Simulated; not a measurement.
# Run report: Zr6HS12, single-point calculation (part 1 of 2)

- system: Zr6HS12 (slab, 19 atoms in the cell)
- method: DFT, PBE, dispersion d3bj, plane waves, PAW, spin-polarised

The structure derives from an entry of the Crystallography Open Database. Figures and captions count atoms from 1; the log counts them from 0 in places.

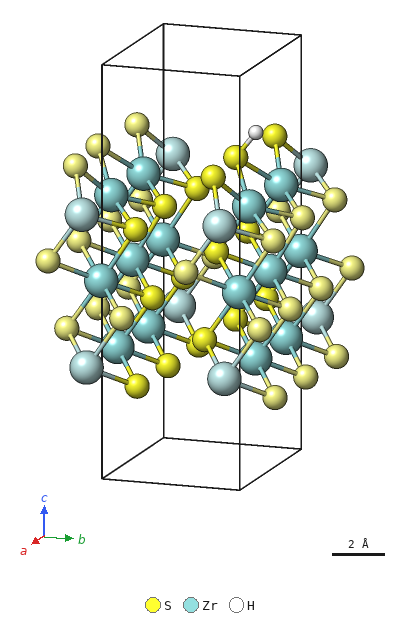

*The structure (ball-and-stick view of the cell of the calculation, with the vacuum cut short, seen slightly off an axis; neighbours outside the cell are drawn fainter). An atom can appear more than once, as a periodic image.*

**Results in brief**

```json
{"quantity": "outcome", "value": "converged"}
{"quantity": "electrons treated", "value": "145"}
{"quantity": "free energy", "value": "−35972.5128 eV"}
{"quantity": "Fermi energy", "value": "0.074 eV"}
{"quantity": "gap on the k-point mesh", "value": "none (metallic)"}
{"quantity": "net moment of the cell", "value": "0.00 μB"}
{"quantity": "integrated absolute moment", "value": "0.00 μB"}
{"quantity": "largest force (length of the vector)", "value": "2.008 eV/Å"}
{"quantity": "hardware", "value": "4 threads of Intel Xeon @ 2.50GHz (Skylake/Cascade Lake), 189 GiB of memory available, shared host"}
{"quantity": "wall time", "value": "3.3 min (CPU time 12 min)"}
{"quantity": "peak memory", "value": "2.9 GiB"}
```

Settings chosen away from the usual ones: scf.occupations.method set to methfessel_paxton (from gaussian); scf.mixing.algorithm set to anderson; scf.mixing.beta set to 0.9. The program warns: some starting moments were not kept; the state was not tested for a lower one.

**Input**
```yaml
crystal:
  lattice:
    - [7.2700393847, 0.0, 0.0]
    - [0.0, 5.7227454464, 0.0]
    - [0.0, 0.0, 27.3947183916]
  atoms:
    - { symbol: S, position: [0.5, 0.2552453887, 0.3102787873] }
    - { symbol: S, position: [0.0, 0.2552453887, 0.3102787873] }
    - { symbol: Zr, position: [0.25, 0.0, 0.3485832437] }
    - { symbol: Zr, position: [0.75, 0.0, 0.3485832437] }
    - { symbol: S, position: [0.5, 0.7447546113, 0.3868877002] }
    - { symbol: S, position: [0.0, 0.7447546113, 0.3868877002] }
    - { symbol: S, position: [0.75, 0.2552453887, 0.4251921568] }
    - { symbol: S, position: [0.25, 0.2552453887, 0.4251921568] }
    - { symbol: Zr, position: [0.5, -0.0030879206, 0.4618443903] }
    - { symbol: Zr, position: [0.0, -0.0054178682, 0.4610692267] }
    - { symbol: S, position: [0.7500508186, 0.7203950698, 0.5007059059] }
    - { symbol: S, position: [0.2499491814, 0.7203950698, 0.5007059059] }
    - { symbol: S, position: [0.0, 0.2424880839, 0.5403946739] }
    - { symbol: S, position: [0.5, 0.2306860541, 0.54411188] }
    - { symbol: Zr, position: [0.7609643158, -0.0388220836, 0.572002667] }
    - { symbol: Zr, position: [0.2390356842, -0.0388220836, 0.572002667] }
    - { symbol: S, position: [0.0, 0.8071111053, 0.6268084552] }
    - { symbol: S, position: [0.5, 0.7472741685, 0.6248749247] }
    - { symbol: H, position: [0.5, 0.8933171964, 0.6638645931], spin: 1.0 }
basis:
  ecutwfc: 420
kpoints:
  mp_grid: { grid: [4, 5, 1] }
hamiltonian:
  xc: pbe
  dispersion: d3bj
scf:
  occupations: { method: methfessel_paxton, width: 0.05 }
  mixing: { algorithm: anderson, beta: 0.9 }
output:
  forces: true
  eigenvalues: true
magnetization:
  spin_polarized: true
efield:
  axis: 3
  dipole_correction: true
  ramp_width: 0.04
```

Command:
```bash
dft run input.yaml --threads 4 --pin off --max-ram 10240MiB --backend cpu --events-out ev --progress --plain --runs-dir out
```

**Output**
```
Engine: dft, x86_64-unknown-linux-gnu
Pseudopotentials: kind: paw
Pseudopotential: S, paw, valence charge 6, recommended cutoff 420 eV (normal), S.paw
Pseudopotential: Zr, paw, valence charge 12, recommended cutoff 420 eV (normal), Zr.paw
Pseudopotential: H, paw, valence charge 1, recommended cutoff 420 eV (normal), H.paw
Functional definition: PBE
  parameter kappa = 0.804
  parameter beta = 0.06672455060314922
  exchange = pbe_x(kappa = kappa, mu = beta*pi^2/3)
  correlation = pbe_c(beta = beta)
Crystal: 19 atoms, lattice volume = 1139.746 Å³
Basis set: ecut = 420 eV, 22345 PW (Γ), exchange–correlation on 100×80×384 points (8 copies of the dense FFT grid, shifted against one another)
Bands: 92, of which v1, the nominal top of the filled ones, is band 73 counted from 1 (72 counted from 0)
Symmetry: 2 space group operations
k-points: 9 of 20 (time reversal used)
Non-local potential: S, projectors of the file, l = 0: 2, l = 1: 2, l = 2: 2
Non-local potential: Zr, projectors of the file, l = 0: 3, l = 1: 2, l = 2: 2, l = 3: 2
Non-local potential: H, projectors of the file, l = 0: 2, l = 1: 1
PAW form: soft (Blöchl's): semilocal exchange-correlation on the pseudo side does not see the compensation charge
PAW one-centre angular grid: S, 110 points (default); XC on 64 Gauss nodes
PAW one-centre angular grid: Zr, 590 points (default); XC on 64 Gauss nodes
PAW one-centre angular grid: H, 110 points (default); XC on 64 Gauss nodes
Initial density: superposition of atomic densities (neutral atoms: chi_scale 0, normalization atom)
Starting moments: Σ|m| = 1 μB on 1 of 19 sites
Initial wavefunctions: pseudopotential atomic-orbital guess
Functional: x = pbe(κ = 0.804, μ = 0.2195149727645171), c = pbe(β = 0.06672455060314922)
SCF iter   1: F=—  HF=-35978.113278 eV  |F-HF|=—  |Δ(HF+E_count)|=         —  Δρ=1.71e-2 (↑1.64e-2 ↓1.71e-2)  dr2=2.17e1  dr2_m=2.68e-1  M=0.025 μB ∫|m|=0.317 μB  β_m=0.90  ethr=3.10e-3  p=0.000 e·Å  D=1.23e-7 V/Å  ΔV_dip=-0.00 eV  dr2_dipole=1.25e-1  V_vac-E_F(+/−)=5.95/5.95 eV  ⟨swp⟩=8.4  Hψ=7309  notcnv=0  defer=4
efield: sawtooth ramp at fractional position 0.9671 (placed from the atoms, in the widest stretch of the axis that holds none; the zero of the levels goes with the place), width 0.0400; the density the first Hamiltonian is built on has a dipole p = 0.000 e·Å; the dipole correction subtracts the counter field D = 1.23e-7 V/Å, which shifts the + side's vacuum level by -0.00 eV against the − side's; the planar-averaged density in the ramp window peaks in size at 2.7e-7 e/Å³
preconditioner: auto → LDOS  [metal: Δε(μ)=0.005 eV  Ē_g=8.059 eV  σ=0.050 eV  W_gap=0.08  n_scr=130 (ndim 8)  ℏωp=10.8 eV  f_vac=0.573  D(μ)=9.25/eV (n_scr^D=34)  β=0.9 kept]
spin=Collinear: LDOS preconditioning applied to the charge; magnetization (m = ρ↑ − ρ↓) channel mixes plain (no charge-response kernel on spin).
SCF iter   2: F=—  HF=-35975.364840 eV  |F-HF|=—  |Δ(HF+E_count)|=    2.75e0  S|Δr|=    0.00e0  Δρ=1.41e-2 (↑1.37e-2 ↓1.41e-2)  dr2=1.36e1  dr2_m=2.92e-2  M=0.019 μB ∫|m|=0.143 μB  β_m=0.90  ethr=3.10e-3  p=0.228 e·Å  D=3.62e-2 V/Å  ΔV_dip=-0.99 eV  dr2_dipole=4.34e-2  V_vac-E_F(+/−)=3.70/4.69 eV  ⟨swp⟩=3.5  Hψ=4114  notcnv=0  defer=221  κ⁻¹=1.0e0(r=1)
preconditioner: auto → Resta (q_TF=auto, 1.935 Å⁻¹)  ε∞=3.5  [insulator: Δε(μ)=0.042 eV  Ē_g=6.867 eV  σ=0.050 eV  W_gap=0.64  n_scr=130 (ndim 8)  ℏωp=10.8 eV  f_vac=0.594  D(μ)=7.62/eV (n_scr^D=20)  ε∞_Penn≈3.5  vacuum switching on, ρ_ref=3.4e-3 e/Å³]
spin=Collinear: Resta preconditioning applied to the charge; magnetization (m = ρ↑ − ρ↓) channel mixes plain (no charge-response kernel on spin).
SCF iter   3: F=—  HF=-35972.875189 eV  |F-HF|=—  |Δ(HF+E_count)|=    2.49e0  S|Δr|=    0.00e0  Δρ=3.99e-3 (↑3.91e-3 ↓3.99e-3)  dr2=2.96e0  dr2_m=3.82e-3  M=0.022 μB ∫|m|=0.070 μB  β_m=0.90  ethr=3.10e-3  p=0.161 e·Å  D=2.56e-2 V/Å  ΔV_dip=-0.70 eV  dr2_dipole=5.69e-2  V_vac-E_F(+/−)=4.08/4.78 eV  ⟨swp⟩=3.0  Hψ=3009  notcnv=0  defer=230  κ⁻¹=4.9e-1(r=2)
SCF iter   4: F=—  HF=-35972.601036 eV  |F-HF|=—  |Δ(HF+E_count)|=   2.74e-1  S|Δr|=    0.00e0  Δρ=1.62e-3 (↑1.62e-3 ↓1.60e-3)  dr2=1.01e0  dr2_m=5.40e-4  M=0.017 μB ∫|m|=0.039 μB  β_m=0.90  ethr=2.04e-3  p=0.055 e·Å  D=8.65e-3 V/Å  ΔV_dip=-0.24 eV  dr2_dipole=2.61e-1  V_vac-E_F(+/−)=4.69/4.92 eV  ⟨swp⟩=3.2  Hψ=3239  notcnv=0  defer=205  κ⁻¹=1.4e-1(r=3)
SCF iter   5: F=—  HF=-35972.544729 eV  |F-HF|=—  |Δ(HF+E_count)|=   5.63e-2  S|Δr|=    0.00e0  Δρ=9.94e-4 (↑9.94e-4 ↓9.87e-4)  dr2=3.76e-1  dr2_m=8.00e-5  M=0.020 μB ∫|m|=0.031 μB  β_m=0.90  ethr=6.94e-4  p=0.242 e·Å  D=3.84e-2 V/Å  ΔV_dip=-1.05 eV  dr2_dipole=1.08e-1  V_vac-E_F(+/−)=4.22/5.27 eV  ⟨swp⟩=3.6  Hψ=2845  notcnv=0  defer=218  κ⁻¹=4.0e-2(r=4)
SCF iter   6: F=—  HF=-35972.517749 eV  |F-HF|=—  |Δ(HF+E_count)|=   2.70e-2  S|Δr|=    0.00e0  Δρ=4.77e-4 (↑4.77e-4 ↓4.75e-4)  dr2=5.36e-2  dr2_m=1.29e-5  M=0.023 μB ∫|m|=0.029 μB  β_m=3.60  ethr=2.59e-4  p=0.157 e·Å  D=2.49e-2 V/Å  ΔV_dip=-0.68 eV  dr2_dipole=6.84e-3  V_vac-E_F(+/−)=4.27/4.95 eV  ⟨swp⟩=3.4  Hψ=2116  notcnv=0  defer=214
Mixer restart at iter 6: flushing history
spin-set hold released at iteration 6 (site moments contracting): the magnetisation degrees of freedom join the quasi-Newton model from the next iteration; the mixer history was flushed
SCF iter   7: F=—  HF=-35972.549598 eV  |F-HF|=—  |Δ(HF+E_count)|=   3.18e-2  S|Δr|=    0.00e0  Δρ=8.48e-4 (↑8.48e-4 ↓8.42e-4)  dr2=3.46e-1  dr2_m=2.66e-5  M=0.026 μB ∫|m|=0.033 μB  β_m=3.60  ethr=3.70e-5  p=0.235 e·Å  D=3.73e-2 V/Å  ΔV_dip=-1.02 eV  dr2_dipole=7.95e-2  V_vac-E_F(+/−)=4.16/5.18 eV  ⟨swp⟩=3.6  Hψ=2693  notcnv=0  defer=210  κ⁻¹=1.0e0(r=1)
SCF iter   8: F=—  HF=-35972.514579 eV  |F-HF|=—  |Δ(HF+E_count)|=   3.50e-2  S|Δr|=    0.00e0  Δρ=2.31e-4 (↑2.31e-4 ↓2.30e-4)  dr2=1.58e-2  dr2_m=3.31e-6  M=0.028 μB ∫|m|=0.033 μB  β_m=3.60  ethr=3.70e-5  p=0.164 e·Å  D=2.61e-2 V/Å  ΔV_dip=-0.72 eV  dr2_dipole=2.81e-3  V_vac-E_F(+/−)=4.26/4.98 eV  ⟨swp⟩=3.0  Hψ=2484  notcnv=0  defer=210  κ⁻¹=1.0e-1(r=2)
SCF iter   9: F=—  HF=-35972.512898 eV  |F-HF|=—  |Δ(HF+E_count)|=   1.68e-3  S|Δr|=    0.00e0  Δρ=5.79e-5 (↑5.79e-5 ↓5.69e-5)  dr2=6.07e-4  dr2_m=2.59e-7  M=0.032 μB ∫|m|=0.035 μB  β_m=3.60  ethr=1.09e-5  p=0.177 e·Å  D=2.81e-2 V/Å  ΔV_dip=-0.77 eV  dr2_dipole=9.23e-5  V_vac-E_F(+/−)=4.23/5.00 eV  ⟨swp⟩=1.8  Hψ=1974  notcnv=0  defer=203  κ⁻¹=7.2e-3(r=3)
SCF iter  10: F=—  HF=-35972.512965 eV  |F-HF|=—  |Δ(HF+E_count)|=   6.72e-5  S|Δr|=    0.00e0  Δρ=3.55e-5 (↑3.53e-5 ↓3.55e-5)  dr2=2.20e-4  dr2_m=2.95e-7  M=0.038 μB ∫|m|=0.042 μB  β_m=3.60  ethr=4.18e-7  p=0.175 e·Å  D=2.78e-2 V/Å  ΔV_dip=-0.76 eV  dr2_dipole=3.19e-8  V_vac-E_F(+/−)=4.24/5.00 eV  ⟨swp⟩=2.1  Hψ=2195  notcnv=0  defer=203  κ⁻¹=1.9e-3(r=4)
SCF iter  11: F=—  HF=-35972.512991 eV  |F-HF|=—  |Δ(HF+E_count)|=   2.58e-5  S|Δr|=    0.00e0  Δρ=1.62e-5 (↑1.45e-5 ↓1.62e-5)  dr2=2.21e-5  dr2_m=4.11e-7  M=0.048 μB ∫|m|=0.053 μB  β_m=3.60  ethr=1.52e-7  p=0.175 e·Å  D=2.77e-2 V/Å  ΔV_dip=-0.76 eV  dr2_dipole=4.24e-7  V_vac-E_F(+/−)=4.23/4.99 eV  ⟨swp⟩=2.0  Hψ=2103  notcnv=0  defer=203  κ⁻¹=2.5e-4(r=5)
SCF iter  12: F=—  HF=-35972.512780 eV  |F-HF|=—  |Δ(HF+E_count)|=   2.11e-4  S|Δr|=    0.00e0  Δρ=1.28e-5 (↑1.28e-5 ↓8.90e-6)  dr2=9.28e-6  dr2_m=5.30e-7  M=0.060 μB ∫|m|=0.066 μB  β_m=3.60  ethr=1.52e-8  p=0.175 e·Å  D=2.78e-2 V/Å  ΔV_dip=-0.76 eV  dr2_dipole=2.75e-8  V_vac-E_F(+/−)=4.23/4.99 eV  ⟨swp⟩=2.1  Hψ=2543  notcnv=0  defer=203  κ⁻¹=6.5e-5(r=6)
SCF iter  13: F=—  HF=-35972.512783 eV  |F-HF|=—  |Δ(HF+E_count)|=   3.03e-6  S|Δr|=    0.00e0  Δρ=8.81e-6 (↑8.81e-6 ↓8.08e-6)  dr2=2.02e-7  dr2_m=7.11e-7  M=0.068 μB ∫|m|=0.075 μB  β_m=3.60  ethr=6.40e-9  p=0.175 e·Å  D=2.77e-2 V/Å  ΔV_dip=-0.76 eV  dr2_dipole=2.07e-8  V_vac-E_F(+/−)=4.23/4.99 eV  ⟨swp⟩=2.2  Hψ=2439  notcnv=0  defer=203  κ⁻¹=3.4e-6(r=7)
SCF iter  14: F=—  HF=-35972.512793 eV  |F-HF|=—  |Δ(HF+E_count)|=   1.02e-5  S|Δr|=    0.00e0  Δρ=9.84e-6 (↑9.84e-6 ↓9.73e-6)  dr2=5.44e-8  dr2_m=9.91e-7  M=0.085 μB ∫|m|=0.093 μB  β_m=3.60  ethr=6.90e-11  p=0.175 e·Å  D=2.78e-2 V/Å  ΔV_dip=-0.76 eV  dr2_dipole=1.44e-9  V_vac-E_F(+/−)=4.23/4.99 eV  ⟨swp⟩=16.5  Hψ=10091  notcnv=0  κ⁻¹=3.8e-7(r=7)
SCF iter  15: F=—  HF=-35972.512793 eV  |F-HF|=—  |Δ(HF+E_count)|=   1.97e-9  S|Δr|=    0.00e0  Δρ=9.79e-6 (↑9.77e-6 ↓9.79e-6)  dr2=5.88e-8  dr2_m=9.91e-7  M=0.085 μB ∫|m|=0.094 μB  β_m=3.60  ethr=3.75e-11  p=0.175 e·Å  D=2.78e-2 V/Å  ΔV_dip=-0.76 eV  dr2_dipole=3.33e-9  V_vac-E_F(+/−)=4.23/4.99 eV  ⟨swp⟩=2.2  Hψ=3040  notcnv=0  κ⁻¹=4.3e-8(r=7)
SCF iter  16: F=—  HF=-35972.512775 eV  |F-HF|=—  |Δ(HF+E_count)|=   1.85e-5  S|Δr|=    0.00e0  Δρ=1.03e-5 (↑1.03e-5 ↓1.01e-5)  dr2=2.36e-7  dr2_m=1.08e-6  M=0.051 μB ∫|m|=0.057 μB  β_m=3.60  ethr=3.75e-11  p=0.175 e·Å  D=2.78e-2 V/Å  ΔV_dip=-0.76 eV  dr2_dipole=4.74e-8  V_vac-E_F(+/−)=4.23/4.99 eV  ⟨swp⟩=8.1  Hψ=8576  notcnv=0  κ⁻¹=5.1e-7(r=7)
SCF iter  17: F=—  HF=-35972.512766 eV  |F-HF|=—  |Δ(HF+E_count)|=   9.24e-6  S|Δr|=    0.00e0  Δρ=2.69e-6 (↑2.69e-6 ↓2.50e-6)  dr2=3.11e-7  dr2_m=4.34e-8  M=0.016 μB ∫|m|=0.018 μB  β_m=3.60  ethr=3.75e-11  p=0.175 e·Å  D=2.78e-2 V/Å  ΔV_dip=-0.76 eV  dr2_dipole=7.93e-12  V_vac-E_F(+/−)=4.23/4.99 eV  ⟨swp⟩=4.3  Hψ=4724  notcnv=0  κ⁻¹=1.2e-6(r=7)
SCF iter  18: F=—  HF=-35972.512765 eV  |F-HF|=—  |Δ(HF+E_count)|=   8.83e-7  S|Δr|=    0.00e0  Δρ=1.40e-6 (↑1.40e-6 ↓1.35e-6)  dr2=3.07e-7  dr2_m=7.70e-9  M=0.006 μB ∫|m|=0.006 μB  β_m=3.60  ethr=3.75e-11  p=0.175 e·Å  D=2.77e-2 V/Å  ΔV_dip=-0.76 eV  dr2_dipole=6.91e-8  V_vac-E_F(+/−)=4.23/4.99 eV  ⟨swp⟩=3.3  Hψ=3886  notcnv=0  κ⁻¹=1.4e-5(r=7)
iter 19 did not close the SCF: its close was put off for a magnetic moment that had not settled (scf_convergence_deferred on its scf_iter line)
SCF iter  19: F=-35972.512765 eV  HF=-35972.512765 eV  |F-HF|=2.11e-8  |Δ(HF+E_count)|=   1.45e-7  S|Δr|=    0.00e0  Δρ=5.17e-7 (↑4.98e-7 ↓5.17e-7)  dr2=2.24e-8  dr2_m=7.25e-10  M=-0.000 μB ∫|m|=0.000 μB  β_m=2.14  ethr=3.75e-11  p=0.175 e·Å  D=2.78e-2 V/Å  ΔV_dip=-0.76 eV  dr2_dipole=3.77e-9  V_vac-E_F(+/−)=4.23/4.99 eV  ⟨swp⟩=4.9  Hψ=7210  notcnv=0  κ⁻¹=2.2e-5(r=7)
iter 20 did not close the SCF: its close was put off for a magnetic moment that had not settled (scf_convergence_deferred on its scf_iter line)
SCF iter  20: F=-35972.512765 eV  HF=-35972.512765 eV  |F-HF|=8.11e-9  |Δ(HF+E_count)|=  4.22e-10  S|Δr|=    0.00e0  Δρ=2.81e-7 (↑2.78e-7 ↓2.81e-7)  dr2=8.28e-9  dr2_m=2.09e-10  M=-0.000 μB ∫|m|=0.000 μB  β_m=0.90  ethr=1.54e-11  p=0.175 e·Å  D=2.78e-2 V/Å  ΔV_dip=-0.76 eV  dr2_dipole=3.88e-10  V_vac-E_F(+/−)=4.23/4.99 eV  ⟨swp⟩=1.7  Hψ=3962  notcnv=0  κ⁻¹=1.2e-4(r=7)
SCF iter  21: F=-35972.512765 eV  HF=-35972.512765 eV  |F-HF|=2.15e-9  |Δ(HF+E_count)|=   1.84e-9  S|Δr|=    0.00e0  Δρ=1.15e-7 (↑1.15e-7 ↓1.04e-7)  dr2=2.09e-9  dr2_m=5.40e-12  M=-0.000 μB ∫|m|=0.000 μB  ethr=5.71e-12  p=0.175 e·Å  D=2.78e-2 V/Å  ΔV_dip=-0.76 eV  dr2_dipole=2.57e-10  V_vac-E_F(+/−)=4.23/4.99 eV  ⟨swp⟩=1.0  Hψ=3884  notcnv=0
SCF 1 converged in 21 iterations: F = -35972.512765 eV  dr2 = 2.09e-9
  greatest PAW one-centre occupation: 0.996 electrons in one spin orbital (limit 2), on the Zr atom at site 15 (counted from 0), in its partial waves of l = 0
```
